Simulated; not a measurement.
# Charge state 0 of Sr_i (6-fold void) in SrAl2S4 (Cccm), part 2 of 2

One charge state (0) of a self-interstitial in SrAl2S4 (Cccm), run in a cell of 56 host atoms with 1 Sr put in.

Plane-wave PAW DFT, PBEsol; relaxation and single points of a defect supercell.

So far: Set-up; Relaxing the atoms, PBEsol.

**3. Levels and charges at this geometry**

Level of this step: plane-wave PAW DFT, PBEsol; single point of a neutral defect supercell on the structure relaxed with PBEsol.

Defect states can disperse in a cell of this size, so the energy is taken again at a 2×2×2 shifted mesh, on the relaxed structure. This run also reports how far each state near the gap is spread.

The sampling is now a 2×2×2 shifted mesh.

Contents of q0.point/input.yaml:

```yaml
crystal:
  checkpoint: "../q0.relax.run"
  host: checkpoint
basis:
  ecutwfc: 420
  xc_grid: 2
hamiltonian:
  xc: pbesol
kpoints:
  mp_grid: { grid: [2, 2, 2], shift: [0.5, 0.5, 0.5] }
scf:
  occupations: { method: fermi_dirac, width: 0.01 }
  max_iter: 100
output:
  forces: true
  eigenvalues: true
  charged_corrections:
    epsilon: [5.15, 4.65, 4.64]
    static_epsilon: [9.32, 8.46, 7.92]
    defect_position: [0.356364, 0.370336, 0.129664]
  eigenstates: { localisation: true }
  populations: true
  band_densities: [{ bands: [v1, v1] }, { bands: [c1, c1] }]
  write_density: true
  write_potential: true
  volumetric_format: npy
checkpoint:
  read: "../q0.relax.run"
  write: "../q0.point.run"
  compress: false
  write_wavefunctions: false
  write_every: 100000
```

The run is started by

```
$ dft run input.yaml --threads 4 --pin off --max-ram 7536MiB --backend cpu --events-out ev --progress --plain --runs-dir out
```

Numbers of over 12 decimals in the logs are rounded to 6 here.

Log:

```text
[...]
crystal.checkpoint: the structure is that of <dir>, a `relax` run, at its step 9: its result, under pbesol at a charge of 0 e; 57 atoms read, 0 with a starting moment; crystal.structure_sha256 for this input is
[...]
Crystal: 57 atoms, lattice volume = 1277.713 Å³
Basis set: ecut = 420 eV, 24919 PW (Γ), exchange–correlation on 200×162×160 points (8 copies of the dense FFT grid, shifted against one another)
Bands: 222, of which v1, the nominal top of the filled ones, is band 165 counted from 1 (164 counted from 0)
Symmetry: 1 space group operations
[...]
k-points: 4 of 8 (time reversal used)
[...]
Stability of the state it starts from, as read at its close in the unpolarized treatment: not read negative (Ritz values of 1 − χ₀K, real part plus size of imaginary part, from 1.0 to 1.2, by its mixing steps under no symmetry)
[...]
iter 1 solved again at ethr=5.50e-6 eV; its pass at ethr=3.10e-3 eV (dr2=1.81e-2 eV) is discarded
SCF iter   1: F=—  HF=-68220.878951 eV  |F-HF|=—  |Δ(HF+E_count)|=         —  Δρ=7.36e-4  dr2=3.08e-2  ethr=5.50e-6  ⟨swp⟩=9.2  Hψ=7991  notcnv=0
eigensolver tolerance schedule calibrated: the retry pair's looser diagonalisation under-reported the residual by θ = 0.41 (0.15/decade); [...]
[...]
SCF iter   2: F=—  HF=-68220.873936 eV  |F-HF|=—  |Δ(HF+E_count)|=   5.02e-3  Δρ=3.56e-4  dr2=3.73e-3  ethr=4.17e-6  ⟨swp⟩=5.2  Hψ=1607  notcnv=0
[...]
SCF iter   8: F=-68220.874135 eV  HF=-68220.874135 eV  |F-HF|=1.36e-8  |Δ(HF+E_count)|=   2.20e-7  Δρ=8.52e-7  dr2=3.11e-8  ethr=1.35e-11  ⟨swp⟩=17.2  Hψ=7995  notcnv=0
SCF 1 converged in 8 iterations: F = -68220.874135 eV  dr2 = 3.11e-8
[...]
SCF converged after 8 iterations
Free energy (F): -68220.874135 eV
[...]
Internal energy: -68220.873763 eV  (E = F + TS)
E sigma→0 (E₀):  -68220.873949 eV
Entropy (-TS):   -0.000372 eV (-0.007 meV/atom)
Fermi energy:    8.613352 eV
[...]
--- Forces (eV/Å), atoms counted from 1 ---
  atom   1  Sr    -0.01268904     0.01571495    -0.00051981
  atom   2  Sr    -0.01060990    -0.02232908     0.02694078
  [... 18 atoms left out ...]
  atom  21  Al     0.02201399     0.04985465     0.08248694
  [... 3 atoms left out ...]
  atom  25  S      0.04114336    -0.01936052     0.06995548
  [... 6 atoms left out ...]
  atom  32  S     -0.00353638    -0.01057194     0.03005810
  atom  33  S     -0.02186764    -0.01319463    -0.04646387
  [... 3 atoms left out ...]
  atom  37  S     -0.03715502    -0.00572634    -0.04443274
  [... 11 atoms left out ...]
  atom  49  S     -0.00453619    -0.04225761    -0.00666498
  [... 1 atom left out ...]
  atom  51  S      0.05479428     0.01095578    -0.00252585
  [... 1 atom left out ...]
  atom  53  S      0.00489505     0.01095630    -0.01505384
  atom  54  S     -0.04588310    -0.05925158    -0.00202092
  [... 2 atoms left out ...]
  atom  57  Sr     0.00511560     0.03343394    -0.02593593
  max |Σ_I F_I| component: 5.22e-6 eV/Å
--- Band table (eV) ---
[...]
[... further k-points left out ...]
--- Löwdin populations: 57 sites ---
  site symbol       q [e]
     0     Sr      8.3263
     1     Sr      8.3253
  [... 18 atoms left out ...]
    20     Al      2.5194
  [... 3 atoms left out ...]
    24      S      6.5838
  [... 6 atoms left out ...]
    31      S      6.5859
    32      S      6.5819
  [... 3 atoms left out ...]
    36      S      6.5845
  [... 11 atoms left out ...]
    48      S      6.5871
  [... 1 atom left out ...]
    50      S      6.5834
  [... 1 atom left out ...]
    52      S      6.5844
    53      S      6.5875
  [... 2 atoms left out ...]
    56     Sr      8.4066
  spilling = 0.014733 (of n_electrons = 330.000000)
--- Band densities, each state counted as filled ---
  window                                       electrons  max residual (eV)  cut levels
  bands: [v1, v1]                               2.000000             2.6e-9           0
  bands: [c1, c1]                               2.000000             1.3e-4           0
```

The job ended after 49 s (4 threads of Intel Xeon 6975P-C (Granite Rapids), shared host; peak memory 4.9 GiB).

The column dr2 measures how far the density is from self-consistency, as an energy; F and HF (Harris–Foulkes) agree once it is small.

Under PBEsol at a 2×2×2 shifted mesh the largest force component on this structure is 0.09 eV/Å.

States next to the filling edge at the first k-point, on the run's own zero (eigenstates.tsv). The participation number counts the atoms that a state is spread over, of 57; bands count from 0.

```
spin  band  energy (eV)  occupation  participation  largest share on  share
both   159        4.460        2.00           36.5               S48   0.04
both   160        4.520        2.00           36.1               S39   0.05
both   161        4.553        2.00           33.6               S41   0.05
both   162        4.576        2.00           36.4               S45   0.04
both   163        4.590        2.00           37.6               S26   0.04
both   164        8.362        2.00           16.6              Sr57   0.13
both   165        8.682        0.00           40.0               Sr4   0.07
both   166        8.807        0.00           47.6              Al17   0.04
both   167        8.831        0.00           51.0               Sr2   0.04
both   168        8.848        0.00           48.4               Sr3   0.05
both   169        8.921        0.00           48.0               Sr2   0.06
```

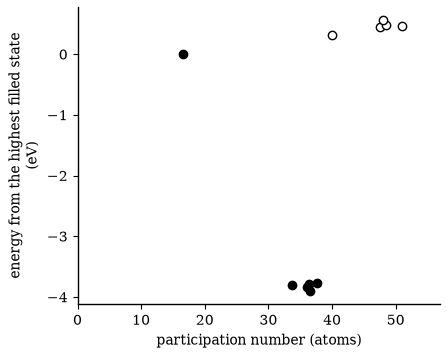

States next to the filling edge at the first k-point: energy against spread. Filled marks are occupied, open marks empty.

Under PBEsol at the first k-point of a 2×2×2 shifted mesh, the highest filled state is spread over 17 of 57 atoms, and the lowest empty one, 0.32 eV above it, is spread over 40 of 57 atoms.

Löwdin populations of the atoms near the centre, and their excess over far atoms of the same element, which can also hold differences between inequivalent host sites (the log counts sites from 0):

```
atom  distance from the centre (Å)  electrons  excess
Sr57                          0.28      8.407   0.080
 S33                          2.87      6.582   0.020
 S49                          2.89      6.587   0.025
 S37                          2.98      6.584   0.023
 S54                          3.03      6.588   0.026
 S51                          3.14      6.583   0.021
 S53                          3.27      6.584   0.022
 S25                          3.27      6.584   0.022
```

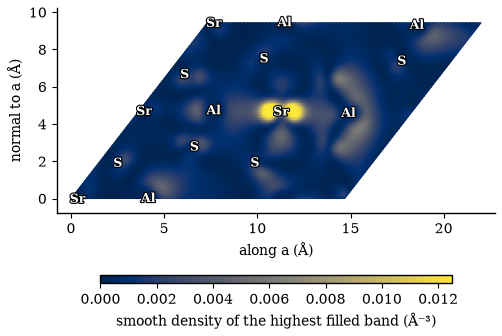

Smooth density of the highest filled band in the ac plane at fractional y = 0.370, through the centre, with atoms of Sr and Al and S within 0.45 Å of it.

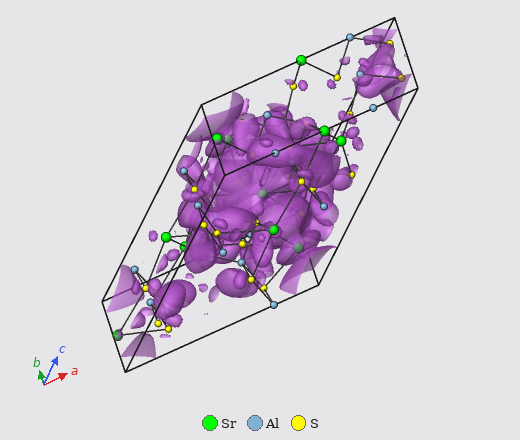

Surface of smooth density of the highest filled band = 0.0017 Å⁻³, which holds about 70 % of the integral of its size. Bonds to atoms that aren't drawn are left out.

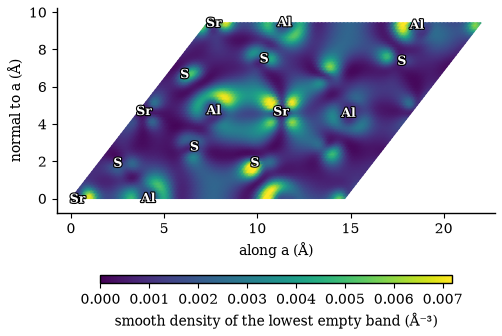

Smooth density of the lowest empty band in the ac plane at fractional y = 0.370, through the centre, with atoms of Sr and Al and S within 0.45 Å of it.

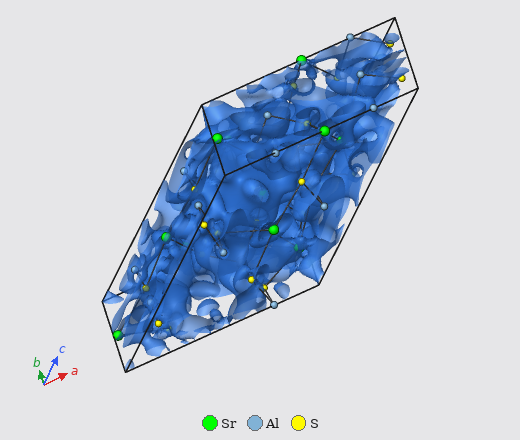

Surface of smooth density of the lowest empty band = 0.0015 Å⁻³, which holds about 70 % of the integral of its size. Bonds to atoms that aren't drawn are left out.

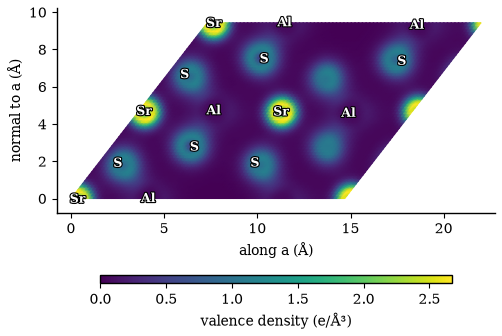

Valence density in the ac plane at fractional y = 0.370, through the centre, with atoms of Sr and Al and S within 0.45 Å of it. It is the smooth field of the valence electrons, not physical close to the nuclei.

From the caveats of place-levels on the PBEsol run of this state at a 2×2×2 shifted mesh, each cut to its opening words:

- charge 0: its displacements don't fall off away from the defect: farther atoms stand 0.076 Å off the host's places

**4. Outcome**

* charge: 0
* total moment: none, the run has no spin polarisation
* energy gained in the first finished relaxation of this state as set up: 2.14 eV, from the start as set up
* largest displacement from the places given at the start: 0.61 Å
* neighbours of Sr57: S 3.05, S 3.07, S 3.08, S 3.09, S 3.10, S 3.11, S 3.13, S 3.13 Å
* highest filled state at the first k-point: spread over 17 of 57 atoms
* lowest empty state at the first k-point: 0.32 eV above it, spread over 40 of 57 atoms

**Reading.** At charge 0 the cell relaxes by 2.14 eV from its start (a figure that depends in part on that start) in its first finished relaxation; after the last one (PBEsol) atoms stand up to 0.61 Å from the places given at the start; at the first k-point the highest filled state is spread over 17 of 57 atoms and the lowest empty one lies 0.32 eV above it. place-levels (PBEsol) holds charge 0 at 0 μB (lowest) and 2 μB (0.13 eV over the lowest), and puts (+1/0) at 3.61 eV and (0/−1) at 3.83 eV (with band filling) above the valence top, with a gap of 3.80 eV. The energy fell by 2.135 eV from the randomly displaced start; against the sites as typed, Sr8 ends farthest off, by 0.61 Å, once the mean shift is taken out. What this leaves open: PBEsol makes the gap too small and tends to spread out bound carriers.

[Logs are printed without paths, hosts, clocks, repeated set-up lines and the standing remarks that a program may print on its own settings, such as how far it seeks lower states.]

[Hosts, paths, dates, database ids (printed as entryN), source tags and the programs' standing remarks are cut or masked in the printed files.]

[A defect's name tells the site on which it was built; relaxed atoms can leave that site.]

[For some hosts the program warned that the k-mesh of the response run may be too coarse for force constants and the static dielectric constant; such warnings are not shown here.]
